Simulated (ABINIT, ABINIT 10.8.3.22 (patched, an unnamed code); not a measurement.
## A GW run on Diamond (Fd-3m, 2 atoms a cell) in ABINIT, with inputs changed

What do changed inputs do to GW on Diamond (Fd-3m, 2 atoms a cell)?

Program: ABINIT 10.8.3.22 (patched build). Level of theory: LDA and many-body steps on it, plane waves. Results are calculated unless marked as measured.

### Step 1. The structure

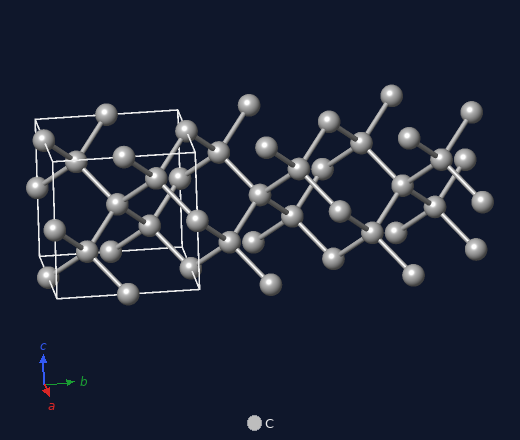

The starting structure, seen slightly off an axis (carbon light grey). 1×3×1 cells are drawn. This picture shows the conventional cell, with its axes. Some periodic images of atoms are drawn too.

The cell and positions come from the Crystallography Open Database and are kept as given unless a step says otherwise.

### Step 2. Screening, 6×6×6 mesh, 33 bands, screening to 141.5 eV

This step: ABINIT 10.8.3.22 (patched build); RPA screening on LDA, plane waves, norm-conserving pseudopotentials.

The RPA dielectric matrix is built and inverted for each q.

run.abi reads:

```
acell 3*1.0 Angstrom
rprim 
  -0.000000000000 1.783370000000 1.783370000000
  1.783370000000 -0.000000000000 1.783370000000
  1.783370000000 1.783370000000 0.000000000000
ntypat 1
znucl 6
natom 2
typat 1 1
xred 
  -0.000000000000 0.000000000000 0.000000000000
  0.250000000000 0.250000000000 0.250000000000
pp_dirpath "pseudos"
pseudos "C.upf"
ecut 37
ngkpt 6 6 6
nshiftk 1
shiftk 0 0 0
kptopt 1
chksymbreak 0
istwfk *1
occopt 1
irdwfk 1
optdriver 3
nband 33
ecuteps 5.2
inclvkb 2
awtr 1
symchi 1
indata_prefix "in"
outdata_prefix "out"
tmpdata_prefix "tmp"
```

Started as:

```
$ abinit run.abi > log
```

Output:

```text
.Version 10.8.3.22 of ABINIT. v10.8.2 released Aug 2026.

 Symmetries : space group Fd -3 m (#227); Bravais cF (face-center cubic)
[... echo of the input left out ...]
== DATASET  1 ==================================================================
-   mpi_nproc: 1, omp_nthreads: -1 (-1 if OMP is not activated)

--- !DatasetInfo
iteration_state: {dtset: 1, }
dimensions: {natom: 2, nkpt: 16, mband: 33, nsppol: 1, nspinor: 1, nspden: 1, mpw: 869, }
cutoff_energies: {ecut:  37.0, pawecutdg:  -1.0, }
electrons: {nelect:   8.00000000E+00, charge:   0.00000000E+00, occopt:   1.00000000E+00, tsmear:   1.00000000E-02, }

 SCREENING: Calculation of the susceptibility and dielectric matrices

 Based on a program developped by R.W. Godby, V. Olevano, G. Onida, and L. Reining.
 Incorporated in ABINIT by V. Olevano, G.-M. Rignanese, and M. Torrent.
.Using double precision arithmetic ; gwpc =  8

[... cell and pseudopotentials left out ...]
--------------------------------------------------------------------------------

 ==== K-mesh for the wavefunctions ====
 Number of points in the irreducible wedge :    16
[... list of points left out ...]
 Together with 48 symmetry operations and time-reversal symmetry
 yields   216 points in the full Brillouin Zone.

 ==== Q-mesh for the screening function ====
 Number of points in the irreducible wedge :    16
[... list of points left out ...]
 Together with 48 symmetry operations and time-reversal symmetry
 yields   216 points in the full Brillouin Zone.

 setmesh: FFT mesh size selected  =    20x   20x   20
          total number of points  =         8000

 vcoul_init : cutoff-mode = AUXILIARY_FUNCTION
 q-points for optical limit:   1
     1)      0.000010    0.000020    0.000030

- screening: taking advantage of time-reversal symmetry
- Maximum band index for partially occupied states nbvw = 4
- Remaining bands to be divided among processors   nbcw = 29
- Number of bands treated by each node ~29

 Number of electrons calculated from density =    8.0000; Expected =    8.0000
 average of density, n =  0.104505
 r_s =    1.3170
 omega_plasma =   31.1835 [eV]

 calculating chi0 at frequencies [eV] :
  1    0.000000E+00    0.000000E+00
  2    0.000000E+00    3.118352E+01

--------------------------------------------------------------------------------
  q-point number  1        q = ( 0.000000, 0.000000, 0.000000) [r.l.u.]
--------------------------------------------------------------------------------
[... chi0 elements left out ...]
 For q-point:  0.000010 0.000020 0.000030
  dielectric constant =   5.8468
  dielectric constant without local fields =   6.2233

  Average fulfillment of the sum rule on Im[epsilon] for q-point    1 :     72.03  [%]
[... wings left out ...]
  q-point number  2        q = ( 0.166667, 0.000000, 0.000000) [r.l.u.]
--------------------------------------------------------------------------------
[... chi0 elements left out ...]
  Average fulfillment of the sum rule on Im[epsilon] for q-point    2 :     92.18  [%]

 [... 14 further q-points ...]
```

Elapsed: 12 s, on 1 MPI rank of Arm Neoverse V2, shared host; peak memory 0.13 GiB.

Numbers from this step:

```
ε∞ with local fields, on this mesh, along the program's q direction : 5.847
the same without local fields                                       : 6.223
plasma frequency                                                    : 31.18 eV
plane waves in the screening matrix                                 : 51
```

Local fields lower ε∞ by 6 %. On a Γ-centred mesh this coarse the value itself is usually too large, while a short band sum pulls it down.

### Step 3. Base

The self-energy is evaluated for the states that the input lists, and the levels follow from it, in one-shot runs by the linearised quasiparticle equation.

This step: G0W0 on LDA, plane waves, norm-conserving pseudopotentials.

run.abi: that of step 2 with these lines changed.

```diff
@@ -23,8 +23,17 @@
 irdwfk 1
-optdriver 3
+optdriver 4
 nband 33
+gwcalctyp 0
+ecutsigx 37
+symsigma 1
+nkptgw 2
+kptgw 
+  0.0000000000 0.0000000000 0.0000000000
+  0.3333333333 0.3333333333 0.0000000000
+bdgw 
+  2 7
+  3 6
 ecuteps 5.2
-inclvkb 2
-awtr 1
-symchi 1
+irdscr 1
+ppmodel 1
 indata_prefix "in"
```

Started as:

```
$ abinit run.abi > log
```

Output:

```text
.Version 10.8.3.22 of ABINIT. v10.8.2 released Aug 2026.

 Symmetries : space group Fd -3 m (#227); Bravais cF (face-center cubic)
[... echo of the input left out ...]
== DATASET  1 ==================================================================
-   mpi_nproc: 1, omp_nthreads: -1 (-1 if OMP is not activated)

--- !DatasetInfo
iteration_state: {dtset: 1, }
dimensions: {natom: 2, nkpt: 16, mband: 33, nsppol: 1, nspinor: 1, nspden: 1, mpw: 869, }
cutoff_energies: {ecut:  37.0, pawecutdg:  -1.0, }
electrons: {nelect:   8.00000000E+00, charge:   0.00000000E+00, occopt:   1.00000000E+00, tsmear:   1.00000000E-02, }

 SIGMA: Calculation of the GW corrections

 Based on a program developped by R.W. Godby, V. Olevano, G. Onida, and L. Reining.
 Incorporated in ABINIT by V. Olevano, G.-M. Rignanese, and M. Torrent.
.Using double precision arithmetic ; gwpc =  8

[... cell and pseudopotentials left out ...]
--------------------------------------------------------------------------------

 ==== K-mesh for the wavefunctions ====
 Number of points in the irreducible wedge :    16
[... list of points left out ...]
 Together with 48 symmetry operations and time-reversal symmetry
 yields   216 points in the full Brillouin Zone.

 ==== Q-mesh for screening function ====
 Number of points in the irreducible wedge :    16
[... list of points left out ...]
 Together with 48 symmetry operations and time-reversal symmetry
 yields   216 points in the full Brillouin Zone.

 vcoul_init : cutoff-mode = AUXILIARY_FUNCTION
 q-points for optical limit:   1
     1)      0.000010    0.000020    0.000030
 setmesh: FFT mesh size selected  =    32x   32x   32
          total number of points  =        32768

 Number of electrons calculated from density =    8.0000; Expected =    8.0000
 average of density, n =  0.104505
 r_s =    1.3170
 omega_plasma =   31.1835 [eV]

 === KS Band Gaps ===
  >>>> For spin  1
   Minimum direct gap =   5.5609 [eV], located at k-point      :   0.0000  0.0000  0.0000
   Fundamental gap    =   4.1619 [eV], Top of valence bands at :   0.0000  0.0000  0.0000
                                       Bottom of conduction at :   0.3333  0.3333  0.0000
 SIGMA fundamental parameters:
 PLASMON POLE MODEL  1
 number of plane-waves for SigmaX                  869
 number of plane-waves for SigmaC and W             51
 number of plane-waves for wavefunctions           869
 number of bands                                    33
 number of independent spin polarizations            1
 number of spinorial components                      1
 number of k-points in IBZ                          16
 number of q-points in IBZ                          16
 number of symmetry operations                      48
 number of k-points in BZ                          216
 number of q-points in BZ                          216
 number of frequencies for dSigma/dE                 9
 frequency step for dSigma/dE [eV]                0.25
 number of omega for Sigma on real axis              0
 max omega for Sigma on real axis  [eV]           0.00
 zcut for avoiding poles [eV]                     0.10

 EPSILON^-1 parameters (SCR file):
 dimension of the eps^-1 matrix on file             51
 dimension of the eps^-1 matrix used                51
 number of plane-waves for wavefunctions           869
 number of bands                                    33
 number of q-points in IBZ                          16
 number of frequencies                               2
 number of real frequencies                          1
 number of imag frequencies                          1

 matrix elements of self-energy operator (all in [eV])

 Perturbative Calculation

--- !SelfEnergy_ee
iteration_state: {dtset: 1, }
kpoint     : [   0.000,    0.000,    0.000, ]
spin       : 1
KS_gap     :    5.561
QP_gap     :    7.289
Delta_QP_KS:    1.728
data: !SigmaeeData |
     Band     E0 <VxcDFT>   SigX SigC(E0)      Z dSigC/dE  Sig(E)    E-E0       E
        2  10.035 -16.825 -19.311   1.997   0.832  -0.202 -17.231  -0.407   9.628
        3  10.035 -16.825 -19.311   1.997   0.832  -0.202 -17.231  -0.407   9.628
        4  10.035 -16.825 -19.311   1.997   0.832  -0.202 -17.231  -0.407   9.628
        5  15.596 -15.621  -9.487  -4.549   0.833  -0.200 -14.300   1.321  16.917
        6  15.596 -15.621  -9.487  -4.549   0.833  -0.200 -14.300   1.321  16.917
        7  15.596 -15.621  -9.487  -4.549   0.833  -0.200 -14.300   1.321  16.917

--- !SelfEnergy_ee
iteration_state: {dtset: 1, }
kpoint     : [   0.333,    0.333,    0.000, ]
spin       : 1
KS_gap     :    9.488
QP_gap     :   11.203
Delta_QP_KS:    1.715
data: !SigmaeeData |
     Band     E0 <VxcDFT>   SigX SigC(E0)      Z dSigC/dE  Sig(E)    E-E0       E
        3   4.709 -15.944 -20.324   3.444   0.818  -0.223 -16.709  -0.765   3.944
        4   4.709 -15.944 -20.324   3.444   0.818  -0.223 -16.709  -0.765   3.944
        5  14.197 -14.412  -8.811  -4.472   0.841  -0.188 -13.462   0.950  15.147
        6  17.756 -13.422  -7.015  -5.201   0.842  -0.188 -12.407   1.015  18.771

== END DATASET(S) ==============================================================
================================================================================

 -outvars: echo values of variables after computation  --------
           etotal      0.0000000000E+00
            nband          33
             nkpt          16
          spgroup         227
 [... the other variables as echoed above ...]

 Calculation completed.
```

It took 2.7 s on 1 MPI rank; peak memory 0.14 GiB.

Numbers from this step:

```yaml
g0w0_gap_on_the_points_computed: 5.519 eV
starting_gap_on_the_mesh: 4.162 eV
k_of_the_valence_top: 0, 0, 0
k_of_the_conduction_bottom: 0.3333, 0.3333, 0
z_at_the_valence_top: 0.832
z_at_the_conduction_bottom: 0.841
least_direct_g0w0_gap_on_the_computed_points: 7.289 eV
```

The gap on the mesh goes from 4.16 eV to 5.52 eV, a correction of +1.36 eV.

### Step 4. No symmetry in the self-energy

run.abi: that of step 3 with these lines changed.

```diff
@@ -27,3 +27,3 @@
 ecutsigx 37
-symsigma 1
+symsigma 0
 nkptgw 2
```

Started as:

```
$ abinit run.abi > log
```

Output:

```text
.Version 10.8.3.22 of ABINIT. v10.8.2 released Aug 2026.

 Symmetries : space group Fd -3 m (#227); Bravais cF (face-center cubic)
[... echo of the input left out ...]
== DATASET  1 ==================================================================
-   mpi_nproc: 1, omp_nthreads: -1 (-1 if OMP is not activated)

--- !DatasetInfo
iteration_state: {dtset: 1, }
dimensions: {natom: 2, nkpt: 16, mband: 33, nsppol: 1, nspinor: 1, nspden: 1, mpw: 869, }
cutoff_energies: {ecut:  37.0, pawecutdg:  -1.0, }
electrons: {nelect:   8.00000000E+00, charge:   0.00000000E+00, occopt:   1.00000000E+00, tsmear:   1.00000000E-02, }

 SIGMA: Calculation of the GW corrections

 Based on a program developped by R.W. Godby, V. Olevano, G. Onida, and L. Reining.
 Incorporated in ABINIT by V. Olevano, G.-M. Rignanese, and M. Torrent.
.Using double precision arithmetic ; gwpc =  8

[... cell and pseudopotentials left out ...]
--------------------------------------------------------------------------------

 ==== K-mesh for the wavefunctions ====
 Number of points in the irreducible wedge :    16
[... list of points left out ...]
 Together with 48 symmetry operations and time-reversal symmetry
 yields   216 points in the full Brillouin Zone.

 ==== Q-mesh for screening function ====
 Number of points in the irreducible wedge :    16
[... list of points left out ...]
 Together with 48 symmetry operations and time-reversal symmetry
 yields   216 points in the full Brillouin Zone.

 vcoul_init : cutoff-mode = AUXILIARY_FUNCTION
 q-points for optical limit:   1
     1)      0.000010    0.000020    0.000030
 setmesh: FFT mesh size selected  =    32x   32x   32
          total number of points  =        32768

 Number of electrons calculated from density =    8.0000; Expected =    8.0000
[...]
number of omega for Sigma on real axis              0
 max omega for Sigma on real axis  [eV]           0.00
 zcut for avoiding poles [eV]                     0.10

 EPSILON^-1 parameters (SCR file):
 dimension of the eps^-1 matrix on file             51
 dimension of the eps^-1 matrix used                51
 number of plane-waves for wavefunctions           869
 number of bands                                    33
 number of q-points in IBZ                          16
 number of frequencies                               2
 number of real frequencies                          1
 number of imag frequencies                          1

 matrix elements of self-energy operator (all in [eV])

 Perturbative Calculation

--- !SelfEnergy_ee
iteration_state: {dtset: 1, }
kpoint     : [   0.000,    0.000,    0.000, ]
spin       : 1
KS_gap     :    5.561
QP_gap     :    7.289
Delta_QP_KS:    1.728
data: !SigmaeeData |
     Band     E0 <VxcDFT>   SigX SigC(E0)      Z dSigC/dE  Sig(E)    E-E0       E
        2  10.035 -16.825 -19.311   1.996   0.832  -0.202 -17.232  -0.407   9.628
        3  10.035 -16.825 -19.311   1.998   0.832  -0.202 -17.231  -0.406   9.629
        4  10.035 -16.825 -19.311   1.996   0.832  -0.202 -17.232  -0.407   9.628
[...]
--- !SelfEnergy_ee
iteration_state: {dtset: 1, }
kpoint     : [   0.333,    0.333,    0.000, ]
spin       : 1
KS_gap     :    9.488
QP_gap     :   11.205
Delta_QP_KS:    1.717
data: !SigmaeeData |
     Band     E0 <VxcDFT>   SigX SigC(E0)      Z dSigC/dE  Sig(E)    E-E0       E
[...]
5  14.197 -14.412  -8.811  -4.470   0.841  -0.188 -13.460   0.952  15.149
        6  17.756 -13.422  -7.015  -5.202   0.842  -0.188 -12.408   1.015  18.771

== END DATASET(S) ==============================================================
================================================================================

 -outvars: echo values of variables after computation  --------
           etotal      0.0000000000E+00
            nband          33
             nkpt          16
          spgroup         227
 [... the other variables as echoed above ...]

 Calculation completed.
```

Wall time 14 s (1 MPI rank); peak memory 0.14 GiB.

This step gave:

| Quantity | Value |
| --- | --- |
| G0W0 gap on the points computed | 5.52 eV |
| starting gap on the mesh | 4.162 eV |
| k of the valence top | 0, 0, 0 |
| k of the conduction bottom | 0.3333, 0.3333, 0 |
| Z at the valence top | 0.832 |
| Z at the conduction bottom | 0.841 |
| least direct G0W0 gap on the computed points | 7.288 eV |

Against G0W0 in ABINIT (6×6×6 mesh, 33 bands, screening to 141.5 eV, Godby-Needs plasmon pole), the gap moves by +0.001 eV.

### Step 5. More bands than the file holds

run.abi: that of step 4 with these lines changed.

```diff
@@ -24,6 +24,6 @@
 optdriver 4
-nband 33
+nband 228
 gwcalctyp 0
 ecutsigx 37
-symsigma 0
+symsigma 1
 nkptgw 2
```

Started as:

```
$ abinit run.abi > log
```

Output:

```text
.Version 10.8.3.22 of ABINIT. v10.8.2 released Aug 2026.

 Symmetries : space group Fd -3 m (#227); Bravais cF (face-center cubic)
================================================================================
 Values of the parameters that define the memory need of the present run
     intxc =       0    ionmov =       0      iscf =       7    lmnmax =       4
     lnmax =       4     mgfft =      30  mpssoang =       2    mqgrid =    3001
     natom =       2  nloc_mem =       1    nspden =       1   nspinor =       1
    nsppol =       1      nsym =      48    n1xccc =    2501    ntypat =       1
    occopt =       1   xclevel =       1
-    mband =         228        mffmem =           1         mkmem =          16
       mpw =         869          nfft =       27000          nkpt =          16
================================================================================
  Rough estimation (10% accuracy) of disk space for files :
================================================================================

--------------------------------------------------------------------------------
------------- Echo of variables that govern the present computation ------------
--------------------------------------------------------------------------------
 -outvars: echo values of preprocessed input variables --------
            acell      1.8897261259E+00  1.8897261259E+00  1.8897261259E+00 Bohr

             bdgw           2       7       3       6
      chksymbreak           0
             ecut      3.70000000E+01 Hartree
          ecuteps      5.20000000E+00 Hartree
         ecutsigx      3.70000000E+01 Hartree
          ecutwfn      3.70000000E+01 Hartree
-          fftalg         112
           irdscr           1
           irdwfk           1

[...]
chkinp: Checking input parameters for consistency.

================================================================================
== DATASET  1 ==================================================================
-   mpi_nproc: 1, omp_nthreads: -1 (-1 if OMP is not activated)

--- !DatasetInfo
iteration_state: {dtset: 1, }
dimensions: {natom: 2, nkpt: 16, mband: 228, nsppol: 1, nspinor: 1, nspden: 1, mpw: 869, }
cutoff_energies: {ecut:  37.0, pawecutdg:  -1.0, }
electrons: {nelect:   8.00000000E+00, charge:   0.00000000E+00, occopt:   1.00000000E+00, tsmear:   1.00000000E-02, }

 SIGMA: Calculation of the GW corrections

 Based on a program developped by R.W. Godby, V. Olevano, G. Onida, and L. Reining.
 Incorporated in ABINIT by V. Olevano, G.-M. Rignanese, and M. Torrent.
.Using double precision arithmetic ; gwpc =  8

 Real(R)+Recip(G) space primitive vectors, cartesian coordinates (Bohr,Bohr^-1):
 R(1)=  0.0000000  3.3700809  3.3700809  G(1)= -0.1483644  0.1483644  0.1483644
 R(2)=  3.3700809  0.0000000  3.3700809  G(2)=  0.1483644 -0.1483644  0.1483644
 R(3)=  3.3700809  3.3700809  0.0000000  G(3)=  0.1483644  0.1483644 -0.1483644
 Unit cell volume ucvol=  7.6551017E+01 bohr^3
 Angles (23,13,12)=  6.00000000E+01  6.00000000E+01  6.00000000E+01 degrees

--- Pseudopotential description ------------------------------------------------
- C Generated using ONCVPSP code by D. R. Hamann
-  6.00000   4.00000  180309                  znucl, zion, pspdat
12 -1012 1 -1 1234                            pspcod,pspxc,lmax,lloc,mmax
     nproj     2     2
  pspatm : epsatm=    4.35103003
         --- l  ekb(1:nproj) -->
             0    6.431505    0.400560
             1   -4.185684   -0.892924
 pspatm: atomic psp has been read  and splines computed

   6.96164805E+01                                ecore*ucvol(ha*bohr**3)
--------------------------------------------------------------------------------

--- !ERROR
message: |
    Number of bands stored WFK file is less than required.
    WFK mband: 82, self-energy nband: 228

--- from the log ---
Number of bands stored WFK file is less than required.
    WFK mband: 82, self-energy nband: 228
```

Run time: 0.54 s. Hardware: 1 MPI rank; peak memory 0.05 GiB.

The run stopped with an error after 0.54 s.

The program's words: Number of bands stored WFK file is less than required. WFK mband: 82, self-energy nband: 228

The fault put into this input: more bands than the file holds.

### Step 6. The runs together

Times are wall times on 1 MPI rank of Arm Neoverse V2, shared host, good to a factor of about two. A run's time includes the screening step that it read.

| run | mesh | bands | screening cutoff (eV) | DFT gap (eV) | gap on the mesh (eV) | direct (eV) | ε∞ used | time |
| --- | --- | --- | --- | --- | --- | --- | --- | --- |
| base | 6×6×6 | 33 | 141.5 | 4.162 | 5.519 | 7.289 | 5.85 | 15 s |
| no symmetry in the self-energy | 6×6×6 | 33 | 141.5 | 4.162 | 5.520 | 7.288 | 5.85 | 26 s |

### Step 7. Outcome

- base: 5.519 eV
- no symmetry in the self-energy: 5.520 eV
- known limits: not at the basis limit; coarse k mesh

No symmetry in the self-energy: no change against base (keys changed: symsigma). Bands and cutoff are finite, so the gap is not at the basis limit. The miss can reach some tenths of an eV and take either sign; the mesh is an error of its own. In the G0W0 runs levels were corrected at 2 k points alone, so a gap called «on the mesh» is the least over those, and an edge elsewhere would be missed. The 6×6×6 mesh is coarse for this cell, which bears on the long-range parts of exchange and screening.

[Paths, hosts, dates, memory and timing lines, banners, echoed tables and standing remarks are left out of the program output.]

[Logs are printed without paths, hosts, clocks, repeated set-up lines and the standing remarks that a program may print on its own settings, such as how far it seeks lower states.]

[Runs of the session that timed out or met a known fault of the program may be left out.]

[Hosts, paths, dates, database ids (printed as entryN), source tags and the programs' standing remarks are cut or masked in the printed files.]

[G0W0 gaps are taken among the corrected bands and points alone; a level outside them can change the order at an edge.]

[Where the unnamed code stands beside ABINIT at settings called matched, ABINIT's density can come from a denser mesh and the files from another edition; pairs whose starting gaps differed by over 0.03 eV were left out, so agreement reads better than it is.]
